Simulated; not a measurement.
# Cl2 on WC (100), part 2 of 3

The task, for WC: adsorb Cl2 from several starts and take the binding apart.

DFT PBE+D3(BJ), scalar-relativistic, plane waves, PAW.

## (3) Cl2, flat, over a bridge (C-W) site

File input.yaml:

```yaml
crystal:
  lattice:
    - [5.6653313024, 0.0, 0.0]
    - [0.0, 5.8038113753, 0.0]
    - [0.0, 0.0, 23.8639561048]
  atoms:
    - { symbol: C, position: [0.25, 0.0, 0.3352336036] }
    - { symbol: C, position: [0.25, 0.5, 0.3352336036] }
    - { symbol: C, position: [0.75, 0.0, 0.3352336036] }
    - { symbol: C, position: [0.75, 0.5, 0.3352336036] }
    - { symbol: W, position: [0.0, 0.75, 0.3703370882] }
    - { symbol: W, position: [0.0, 0.25, 0.3703370882] }
    - { symbol: W, position: [0.5, 0.75, 0.3703370882] }
    - { symbol: W, position: [0.5, 0.25, 0.3703370882] }
    - { symbol: C, position: [0.25, 0.75, 0.4405440573] }
    - { symbol: C, position: [0.25, 0.25, 0.4405440573] }
    - { symbol: C, position: [0.75, 0.75, 0.4405440573] }
    - { symbol: C, position: [0.75, 0.25, 0.4405440573] }
    - { symbol: W, position: [0.0, 0.5, 0.4760826232] }
    - { symbol: W, position: [0.0, 0.0, 0.4760826232] }
    - { symbol: W, position: [0.5, 0.5, 0.4760826232] }
    - { symbol: W, position: [0.5, 0.0, 0.4760826232] }
    - { symbol: C, position: [0.25, 0.5, 0.5470348868] }
    - { symbol: C, position: [0.25, 0.0, 0.5470348868] }
    - { symbol: C, position: [0.75, 0.5, 0.5470348868] }
    - { symbol: C, position: [0.75, 0.0, 0.5470348868] }
    - { symbol: W, position: [0.0, 0.25, 0.5797619189] }
    - { symbol: W, position: [0.0, 0.75, 0.5797619189] }
    - { symbol: W, position: [0.5, 0.25, 0.5797619189] }
    - { symbol: W, position: [0.5, 0.75, 0.5797619189] }
    - { symbol: Cl, position: [0.125, 0.375, 0.7180457803] }
    - { symbol: Cl, position: [0.4360499673, 0.2127136473, 0.7180457803] }
basis:
  ecutwfc: 420
kpoints:
  mp_grid: { grid: [4, 3, 1] }
hamiltonian:
  xc: pbe
  dispersion: d3bj
scf:
  occupations: { method: gaussian, width: 0.1 }
output:
  forces: true
  eigenvalues: true
  write_density: true
  write_potential: true
  elf: true
  volumetric_format: npy
relax:
  adjacent_minimum: "off"
  f_tol: 0.04
  max_steps: 100
  constraints: [{ sites: [0, 1, 2, 3, 4, 5, 6, 7, 8, 9, 10, 11] }]
efield:
  axis: 3
  dipole_correction: true
  ramp_width: 0.04
```

Started as:

```sh
$ dft run input.yaml --threads 4 --pin off --max-ram 10240MiB --backend cpu --events-out ev --progress --plain --runs-dir out
```

Standard output:

```text
Warning: RAYON_NUM_THREADS=4 ignored (pool sized by the plan → 4); use --threads N
Engine: dft, aarch64-unknown-linux-gnu
Pseudopotentials: kind: paw
Pseudopotential: C, paw, valence charge 4, recommended cutoff 420 eV (normal), C.paw
Pseudopotential: W, paw, valence charge 14, recommended cutoff 420 eV (normal), W.paw
Pseudopotential: Cl, paw, valence charge 7, recommended cutoff 420 eV (normal), Cl.paw
Functional definition: PBE
  parameter kappa = 0.804
  parameter beta = 0.06672455060314922
  exchange = pbe_x(kappa = kappa, mu = beta*pi^2/3)
  correlation = pbe_c(beta = beta)
Crystal: 26 atoms, lattice volume = 784.659 Å³
Basis set: ecut = 420 eV, 15367 PW (Γ), exchange–correlation on 80×80×320 points (8 copies of the dense FFT grid, shifted against one another)
Bands: 141, of which v1, the nominal top of the filled ones, is band 115 counted from 1 (114 counted from 0)
Symmetry: 1 space group operations
Space group: P1 (ITA 1), of the structure as read, at distance tolerance 9.2e-5 Å
k-points: 7 of 12 (time reversal used)
Non-local potential: C, projectors of the file, l = 0: 2, l = 1: 2, l = 2: 1
Non-local potential: W, projectors of the file, l = 0: 3, l = 1: 2, l = 2: 2, l = 3: 1
Non-local potential: Cl, projectors of the file, l = 0: 2, l = 1: 2, l = 2: 2
PAW form: soft (Blöchl's): semilocal exchange-correlation on the pseudo side does not see the compensation charge
PAW one-centre angular grid: C, 110 points (default); XC on 64 Gauss nodes
PAW one-centre angular grid: W, 590 points (default); XC on 64 Gauss nodes
PAW one-centre angular grid: Cl, 110 points (default); XC on 64 Gauss nodes
Initial density: superposition of atomic densities (neutral atoms: chi_scale 0, normalization atom), corrected by the library's trained network
Initial wavefunctions: pseudopotential atomic-orbital guess
Functional: x = pbe(κ = 0.804, μ = 0.2195149727645171), c = pbe(β = 0.06672455060314922)
SCF iter   1: F=—  HF=-129784.667247 eV  |F-HF|=—  |Δ(HF+E_count)|=         —  Δρ=1.61e-2  dr2=4.91e1  ethr=1.77e-3  p=0.051 e·Å  D=1.17e-2 V/Å  ΔV_dip=-0.28 eV  dr2_dipole=2.07e1  V_vac-E_F(+/−)=5.54/5.82 eV  ⟨swp⟩=8.9  Hψ=5050  notcnv=0  defer=15
efield: sawtooth ramp at fractional position 0.0066 (placed from the atoms, in the widest stretch of the axis that holds none; the zero of the levels goes with the place), width 0.0400; the density the first Hamiltonian is built on has a dipole p = 0.051 e·Å; the dipole correction subtracts the counter field D = 1.17e-2 V/Å, which shifts the + side's vacuum level by -0.28 eV against the − side's; the planar-averaged density in the ramp window peaks in size at 6.2e-5 e/Å³
preconditioner: auto → LDOS  [metal: Δε(μ)=0.007 eV  Ē_g=7.674 eV  σ=0.100 eV  W_gap=0.04  n_scr=136 (ndim 8)  ℏωp=15.3 eV  f_vac=0.547  D(μ)=15.78/eV (n_scr^D=94)  β→1.0]
SCF iter   2: F=—  HF=-129783.833733 eV  |F-HF|=—  |Δ(HF+E_count)|=   8.34e-1  Δρ=8.48e-3  dr2=1.30e0  ethr=1.77e-3  p=0.165 e·Å  D=3.81e-2 V/Å  ΔV_dip=-0.91 eV  dr2_dipole=1.17e-3  V_vac-E_F(+/−)=4.95/5.86 eV  ⟨swp⟩=2.4  Hψ=1475  notcnv=0  defer=128
SCF iter   3: F=—  HF=-129783.703898 eV  |F-HF|=—  |Δ(HF+E_count)|=   1.30e-1  Δρ=3.26e-3  dr2=8.11e-2  ethr=5.67e-4  p=0.159 e·Å  D=3.67e-2 V/Å  ΔV_dip=-0.87 eV  dr2_dipole=2.15e-4  V_vac-E_F(+/−)=5.00/5.87 eV  ⟨swp⟩=2.0  Hψ=1423  notcnv=0  defer=126
SCF iter   4: F=—  HF=-129783.694643 eV  |F-HF|=—  |Δ(HF+E_count)|=   9.26e-3  Δρ=1.64e-3  dr2=9.05e-2  ethr=3.53e-5  p=0.169 e·Å  D=3.90e-2 V/Å  ΔV_dip=-0.93 eV  dr2_dipole=2.89e-2  V_vac-E_F(+/−)=4.96/5.89 eV  ⟨swp⟩=2.3  Hψ=1560  notcnv=0  defer=110
SCF iter   5: F=—  HF=-129783.692725 eV  |F-HF|=—  |Δ(HF+E_count)|=   1.92e-3  Δρ=3.93e-4  dr2=5.36e-3  ethr=3.53e-5  p=0.175 e·Å  D=4.03e-2 V/Å  ΔV_dip=-0.96 eV  dr2_dipole=1.07e-3  V_vac-E_F(+/−)=4.95/5.91 eV  ⟨swp⟩=2.0  Hψ=1012  notcnv=0  defer=110
SCF iter   6: F=—  HF=-129783.691983 eV  |F-HF|=—  |Δ(HF+E_count)|=   7.42e-4  Δρ=1.48e-4  dr2=1.63e-4  ethr=2.33e-6  p=0.174 e·Å  D=4.02e-2 V/Å  ΔV_dip=-0.96 eV  dr2_dipole=2.43e-5  V_vac-E_F(+/−)=4.95/5.91 eV  ⟨swp⟩=2.3  Hψ=1431  notcnv=0  defer=110
SCF iter   7: F=—  HF=-129783.692097 eV  |F-HF|=—  |Δ(HF+E_count)|=   1.14e-4  Δρ=7.18e-5  dr2=1.38e-4  ethr=7.07e-8  p=0.174 e·Å  D=4.00e-2 V/Å  ΔV_dip=-0.96 eV  dr2_dipole=5.47e-5  V_vac-E_F(+/−)=4.96/5.91 eV  ⟨swp⟩=3.3  Hψ=1939  notcnv=0  defer=110
SCF iter   8: F=-129783.692114 eV  HF=-129783.692120 eV  |F-HF|=5.93e-6  |Δ(HF+E_count)|=   2.31e-5  Δρ=2.58e-5  dr2=1.01e-5  ethr=1.74e-8  p=0.174 e·Å  D=4.01e-2 V/Å  ΔV_dip=-0.96 eV  dr2_dipole=3.55e-6  V_vac-E_F(+/−)=4.96/5.91 eV  ⟨swp⟩=28.4  Hψ=11820  notcnv=0
SCF 1 converged in 8 iterations: F = -129783.692114 eV  dr2 = 1.01e-5
relax step   1: F+E_penalty+E_count = -129783.69211414 eV  Δ(F+E_penalty+E_count) = +0.000e0 eV  max|allowed force component| = 1.084e0 eV/Å  Δτ_max = 0.0000 Å  (8 SCF iters, dr2 threshold 4.00e-5 eV, accepted)
[... from here on, the SCF cycles and remarks between the steps are left out ...]
relax step   2: F+E_penalty+E_count = -129783.90948761 eV  Δ(F+E_penalty+E_count) = -2.174e-1 eV  max|allowed force component| = 1.415e0 eV/Å  Δτ_max = 0.1948 Å  (5 SCF iters, dr2 threshold 7.34e-5 eV, accepted)
relax step   3: F+E_penalty+E_count = -129784.33774935 eV  Δ(F+E_penalty+E_count) = -4.283e-1 eV  max|allowed force component| = 2.145e0 eV/Å  Δτ_max = 0.1946 Å  (7 SCF iters, dr2 threshold 1.00e-4 eV, accepted)
relax step   4: F+E_penalty+E_count = -129785.11457312 eV  Δ(F+E_penalty+E_count) = -7.768e-1 eV  max|allowed force component| = 2.960e0 eV/Å  Δτ_max = 0.1945 Å  (7 SCF iters, dr2 threshold 1.00e-4 eV, accepted)
relax step   5: F+E_penalty+E_count = -129786.31716714 eV  Δ(F+E_penalty+E_count) = -1.203e0 eV  max|allowed force component| = 3.194e0 eV/Å  Δτ_max = 0.1946 Å  (6 SCF iters, dr2 threshold 1.00e-4 eV, accepted)
relax step   6: F+E_penalty+E_count = -129787.45300292 eV  Δ(F+E_penalty+E_count) = -1.136e0 eV  max|allowed force component| = 1.756e0 eV/Å  Δτ_max = 0.1949 Å  (5 SCF iters, dr2 threshold 1.00e-4 eV, accepted)
relax step   7: F+E_penalty+E_count = -129787.98252118 eV  Δ(F+E_penalty+E_count) = -5.295e-1 eV  max|allowed force component| = 1.123e0 eV/Å  Δτ_max = 0.1950 Å  (5 SCF iters, dr2 threshold 1.00e-4 eV, accepted)
relax step   8: F+E_penalty+E_count = -129788.26068550 eV  Δ(F+E_penalty+E_count) = -2.782e-1 eV  max|allowed force component| = 7.612e-1 eV/Å  Δτ_max = 0.1993 Å  (5 SCF iters, dr2 threshold 1.00e-4 eV, accepted)
relax step   9: F+E_penalty+E_count = -129788.48480384 eV  Δ(F+E_penalty+E_count) = -2.241e-1 eV  max|allowed force component| = 8.544e-1 eV/Å  Δτ_max = 0.1953 Å  (5 SCF iters, dr2 threshold 1.00e-4 eV, accepted)
relax step  10: F+E_penalty+E_count = -129788.69090356 eV  Δ(F+E_penalty+E_count) = -2.061e-1 eV  max|allowed force component| = 6.895e-1 eV/Å  Δτ_max = 0.1950 Å  (6 SCF iters, dr2 threshold 1.00e-4 eV, accepted)
relax step  11: F+E_penalty+E_count = -129788.83117871 eV  Δ(F+E_penalty+E_count) = -1.403e-1 eV  max|allowed force component| = 3.850e-1 eV/Å  Δτ_max = 0.2000 Å  (6 SCF iters, dr2 threshold 1.00e-4 eV, accepted)
relax step  12: F+E_penalty+E_count = -129788.93595398 eV  Δ(F+E_penalty+E_count) = -1.048e-1 eV  max|allowed force component| = 3.816e-1 eV/Å  Δτ_max = 0.1973 Å  (6 SCF iters, dr2 threshold 4.62e-5 eV, accepted)
relax step  13: F+E_penalty+E_count = -129789.03226175 eV  Δ(F+E_penalty+E_count) = -9.631e-2 eV  max|allowed force component| = 4.403e-1 eV/Å  Δτ_max = 0.1951 Å  (5 SCF iters, dr2 threshold 4.54e-5 eV, accepted)
relax step  14: F+E_penalty+E_count = -129789.12027736 eV  Δ(F+E_penalty+E_count) = -8.802e-2 eV  max|allowed force component| = 3.060e-1 eV/Å  Δτ_max = 0.2000 Å  (5 SCF iters, dr2 threshold 1.00e-4 eV, accepted)
relax step  15: F+E_penalty+E_count = -129789.15474839 eV  Δ(F+E_penalty+E_count) = -3.447e-2 eV  max|allowed force component| = 3.253e-2 eV/Å  Δτ_max = 0.1800 Å  (5 SCF iters, dr2 threshold 4.52e-5 eV, accepted)
relax step  16: F+E_penalty+E_count = -129789.15476409 eV  Δ(F+E_penalty+E_count) = -1.570e-5 eV  max|allowed force component| = 3.182e-2 eV/Å  Δτ_max = 0.0000 Å  (5 SCF iters, accepted)
WARN: The output density's exchange-correlation potential varies sharply where the density is thin. Do not read a vacuum level from v_tot or v_xc, or from such a field of the output density. On a cell that repeats whose density bears no net charge and no dipole along the vacuum's axis use v_es (v_loc + v_h of the components); under efield.dipole_correction with no amplitude use v_es + v_field, which holds any external_charges[].barrier, or the levels of the report's work_function block, which leave it out; under a non-zero efield.amplitude the vacuum is tilted and has no level; on a cell that repeats and bears such a dipole with no correction it is tilted too, and efield.dipole_correction with no amplitude gives each side of its ramp a level where efield: is served; in a cell that repeats whose density bears a net charge (total_charge, or a fill off its count) it is curved and has none; of a slab under crystal.periodic whose density bears no net charge use v_es, which has a level on each side, short of where the two are joined; of another it falls or rises all the way out and has none; of a slab beside external_charges read slab_vacuum_level instead, which it has where they leave it neutral. The grid or the basis barely resolves most such structure, and the values can differ between equally converged runs; as a rule a tighter scf.convergence.dr2_threshold does not remove it. Where the density itself ripples (under the LDA too) a higher basis.ecutwfc lessens it. The files hold the spikes' plane waves up to the density's cutoff. Files: v_tot_of_output_density and the like, and their columns of v_z.tsv (output.write_potential); v_xc_of_output_density and the like, and their columns of v_comp_z.tsv (output.write_potential_components). Measured: with its Gaussian average of σ = 0.25 Å subtracted twice, the exchange-correlation potential is over 0.1 eV at 5 of the grid points where the equally averaged density (valence and model cores) is under 1e-3 e/Å³, and 0.131 eV at the most among them, at an averaged density of 1.5e-8 e/Å³. The input density's (outcome.potential() and, of a run that writes arrays, v_tot and v_xc) is over 0.1 eV, so measured, at 3 points of its own thin density, 0.101 eV at the most. See output.write_potential in the manual, Limitations
SCF converged after 5 iterations
Free energy (F): -129789.154764 eV
Harris-Foulkes:  -129789.154764 eV  (|F-HF|=4.39e-8)
Internal energy: -129789.091130 eV  (E = F + TS)
E sigma→0 (E₀):  -129789.122947 eV
Entropy (-TS):   -0.063634 eV (-2.447 meV/atom)
Fermi energy:    3.550962 eV
Dipole field:    D = 0.039875 V/Å  (p = 0.172912 e·Å, saw-weighted, corrected)
Work function:   Φ+ = 4.9457 eV   Φ− = 5.8973 eV
Levels:          The Fermi level and band energies are counted from a zero that moves with the ramp; work functions are not
--- Per-component energies (eV) ---
  E_band       = -4428.455952
  E_kinetic    = 6785.565777
  E_local      = -262033.577590  (includes V_loc(G=0)·N_el)
  E_nonlocal   = 373.681437
  E_hartree    = 127911.589114
  E_xc         = -3993.035937
  E_vxc        = -3822.680060  (∫ρ·V_xc dr)
  E_paw        = -105251.469978  (= ΣΔE_a)
  E_vpaw       = -1564.893825  (= ΣTr[D̂ρ^β])
  E_aug_tail   = -0.000529  (compensation charges beyond the density's cutoff)
  E_efield     = 0.003447  (sawtooth field / dipole correction)
  E_vefield    = 10.267017  (∫n·V_field dr)
  E_ewald      = 106426.562738
  E_disp       = -8.409609  (pairwise vdW)
  E_smearing   = -0.063634  (= −TS)
  E_closure    = -0.000000  (closes the sum)
  Σ components = -129789.154764   (vs F -129789.154764, Δ=0.00e0)
--- Forces (eV/Å), atoms counted from 1 ---
  atom   1  C      0.01824049    -0.00024910     2.51264207
  atom   2  C     -0.01851688    -0.00078412     2.51204471
  atom   3  C     -0.01780664    -0.00036931     2.51098690
  atom   4  C      0.01740186    -0.00079811     2.51230826
  atom   5  W      0.00294326     0.08280232    -2.51903235
  atom   6  W      0.00295722    -0.08533789    -2.51623804
  atom   7  W     -0.00238763    -0.08390925    -2.51561189
  atom   8  W     -0.00254345     0.08268696    -2.51617307
  atom   9  C      0.00463366    -0.00957487    -0.00287670
  atom  10  C     -0.00030402    -0.00991476    -0.00143973
  atom  11  C     -0.00343590    -0.00843340     0.00333112
  atom  12  C      0.00151024    -0.01131171     0.00544497
  atom  13  W     -0.01972440    -0.00476758    -0.01498550
  atom  14  W     -0.02355203     0.01707499     0.00925808
  atom  15  W      0.01940508     0.00378702     0.00975616
  atom  16  W      0.00506551     0.00171841    -0.00914759
  atom  17  C      0.01334838    -0.00227474     0.01494875
  atom  18  C      0.00509021     0.00725120     0.01674663
  atom  19  C     -0.00823986    -0.00556858     0.01273900
  atom  20  C     -0.00650226     0.01413261     0.00982120
  atom  21  W      0.00268404    -0.02102219    -0.00072443
  atom  22  W     -0.00193555     0.02358981    -0.00213493
  atom  23  W      0.01168288    -0.00117136    -0.03182003
  atom  24  W      0.01128429     0.00512281    -0.00972093
  atom  25  Cl    -0.00419527     0.01598417     0.01408053
  atom  26  Cl    -0.00710239    -0.00865924    -0.00419166
  max |Σ_I F_I| component: 1.16e-5 eV/Å
--- Band table (eV; the first three rows and the last of 7) ---
  k-point 0: bands = ["-70.5916", "-70.5594", "-70.5509", "-70.5194", "-70.4297", "-70.4005", "-70.3892", "-70.3861", "-70.3855", "-70.3595", "-70.3460", "-70.3454", "-35.2890", "-35.2810", "-35.2060", "-35.1714", "-35.1569", "-35.1468", "-35.1025", "-35.0703", "-35.0469", "-35.0385", "-35.0271", "-34.9793", "-34.9553", "-34.8707", "-34.8429", "-34.8417", "-34.7833", "-34.7786", "-34.6821", "-34.6329", "-34.6105", "-34.5785", "-34.5649", "-34.5500", "-34.5332", "-34.5060", "-34.4980", "-34.4510", "-34.4401", "-34.4349", "-34.3768", "-34.3763", "-34.3392", "-34.3266", "-34.2922", "-34.2549", "-12.7796", "-12.5892", "-10.5040", "-9.1970", "-8.0318", "-7.8151", "-7.7935", "-7.7574", "-7.7452", "-7.5819", "-7.2935", "-6.7865", "-5.8856", "-5.7251", "-4.6958", "-3.9026", "-3.5902", "-3.3923", "-3.0239", "-2.8537", "-2.6443", "-2.5614", "-2.3868", "-2.3418", "-2.1409", "-1.7030", "-1.6334", "-1.6186", "-1.5629", "-1.2930", "-1.1477", "-0.8216", "-0.6874", "-0.6872", "-0.5101", "-0.3904", "-0.3723", "-0.2117", "-0.0916", "-0.0845", "-0.0379", "0.1211", "0.1487", "0.1815", "0.2495", "0.4965", "0.5312", "0.5805", "0.6842", "0.9664", "1.0908", "1.1527", "1.5112", "1.6675", "1.8071", "2.0714", "2.4678", "2.5618", "2.7808", "3.0374", "3.1679", "3.2148", "3.2455", "3.3397", "3.4687", "3.6876", "3.9246", "3.9473", "4.0596", "4.0996", "4.4834", "4.5944", "4.9939", "5.0611", "5.2323", "5.7213", "5.8771", "6.2690", "6.3318", "6.4378", "6.6398", "6.8629", "6.8864", "7.0498", "7.0939", "7.1984", "7.2998", "7.4923", "7.6922", "7.6976", "7.8283", "7.9595", "8.2379"]
[... 3 lines left out ...]
--- Relaxed structure (16 steps of the walk, 16 accepted, 0 SCFs on fresh bases) ---
  F+E_penalty+E_count = -129789.15476409 eV   max|allowed force component| = 3.182e-2 eV/Å
  atoms:
    - { symbol: C, position: [0.25000000000000006, 0.0, 0.3352336036] }
    - { symbol: C, position: [0.25000000000000006, 0.5, 0.3352336036] }
    - { symbol: C, position: [0.7500000000000002, 0.0, 0.3352336036] }
    - { symbol: C, position: [0.7500000000000002, 0.5, 0.3352336036] }
    - { symbol: W, position: [0.0, 0.75, 0.37033708820000005] }
    - { symbol: W, position: [0.0, 0.25, 0.37033708820000005] }
    - { symbol: W, position: [0.5000000000000001, 0.75, 0.37033708820000005] }
    - { symbol: W, position: [0.5000000000000001, 0.25, 0.37033708820000005] }
    - { symbol: C, position: [0.25000000000000006, 0.75, 0.44054405730000007] }
    - { symbol: C, position: [0.25000000000000006, 0.25, 0.44054405730000007] }
    - { symbol: C, position: [0.7500000000000002, 0.75, 0.44054405730000007] }
    - { symbol: C, position: [0.7500000000000002, 0.25, 0.44054405730000007] }
    - { symbol: W, position: [-1.164017935751738e-5, 0.49988857498066674, 0.476299896754658] }
    - { symbol: W, position: [0.0001511757018682439, -0.00022746720369619614, 0.4755369015531639] }
    - { symbol: W, position: [0.49992159619817805, 0.4998976774869911, 0.47553608253348717] }
    - { symbol: W, position: [0.4999833797612124, -9.321053619577417e-5, 0.4763161253640887] }
    - { symbol: C, position: [0.25139504400554136, 0.4997122980418658, 0.5467697661796082] }
    - { symbol: C, position: [0.24841095788843812, -0.0003609211468590708, 0.546775239206372] }
    - { symbol: C, position: [0.748254856232927, 0.4997550546584947, 0.5467967903343259] }
    - { symbol: C, position: [0.7517010819170721, -0.00044892806457496356, 0.5468383672778748] }
    - { symbol: W, position: [-3.164138319099673e-5, 0.25103058494917635, 0.5799561595873344] }
    - { symbol: W, position: [3.2069804681453456e-5, 0.7480797304096204, 0.5800009440495059] }
    - { symbol: W, position: [0.49973783588961435, 0.24846674119270737, 0.5800493555740162] }
    - { symbol: W, position: [0.4997302886783643, 0.7510761436892851, 0.5800285263122311] }
    - { symbol: Cl, position: [0.00043477261062865223, 0.49837068810183544, 0.6651513004170815] }
    - { symbol: Cl, position: [0.5040039752872091, 0.0005195588986434688, 0.6652486995757068] }
```

Run time: 10 min. Hardware: 4 threads of Arm Neoverse V1, shared host; peak memory 2.4 GiB.

Relaxation path:

| step | energy from step 1 (eV/cell) | largest force component (eV/Å) |
| --- | --- | --- |
| 1 | 0.0000 | 1.0839 |
| 2 | -0.2174 | 1.4146 |
| 3 | -0.6456 | 2.1452 |
| 4 | -1.4225 | 2.9598 |
| 5 | -2.6251 | 3.1938 |
| 6 | -3.7609 | 1.7560 |
| 7 | -4.2904 | 1.1232 |
| 8 | -4.5686 | 0.7612 |
| 9 | -4.7927 | 0.8544 |
| 10 | -4.9988 | 0.6895 |
| 11 | -5.1391 | 0.3850 |
| 12 | -5.2438 | 0.3816 |
| 13 | -5.3401 | 0.4403 |
| 14 | -5.4282 | 0.3060 |
| 15 | -5.4626 | 0.0325 |
| 16 | -5.4627 | 0.0318 |

Step 1 is the start.

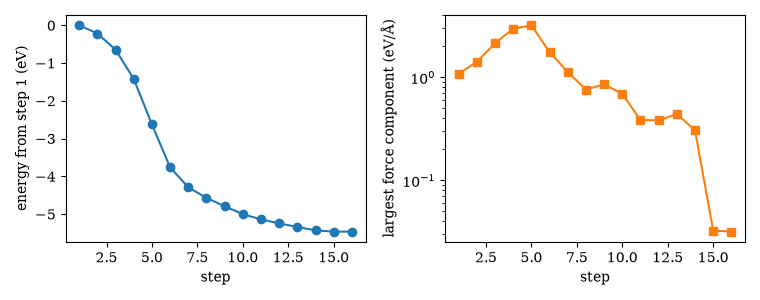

Energy and largest force along the relaxation.

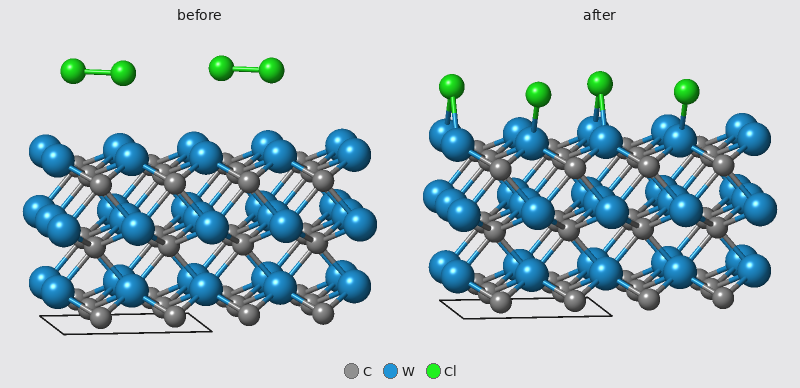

The structure before (left) and after (right) the relaxation, drawn at the same scale.

This gives work function 4.95 eV (top face), 5.90 eV (bottom face); dipole along +c 0.173 e·Å per cell.

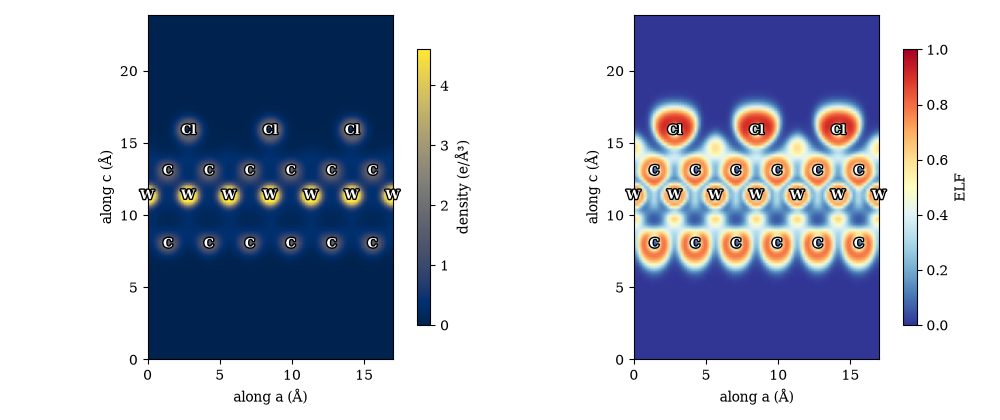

Density (left) and ELF (right) in a lattice plane of the grid's cell (edges 5.67 and 23.86 Å, at 0.000 of the third edge), which holds C and W and Cl. Only atoms in the plane are labelled; the density scale stops at 4.60 e/Å³. Both are smooth fields of the valence electrons: close to the nuclei they are not physical.

Maxima of ELF outside the ion cores: 0.91 beside Cl, off the lines to its neighbours, 0.8 Å from Cl; 0.84 in the shell around C, 0.7 Å from C; 0.84 on the C–W line, 0.7 Å from C.

(Continued in part 3 of 3.)
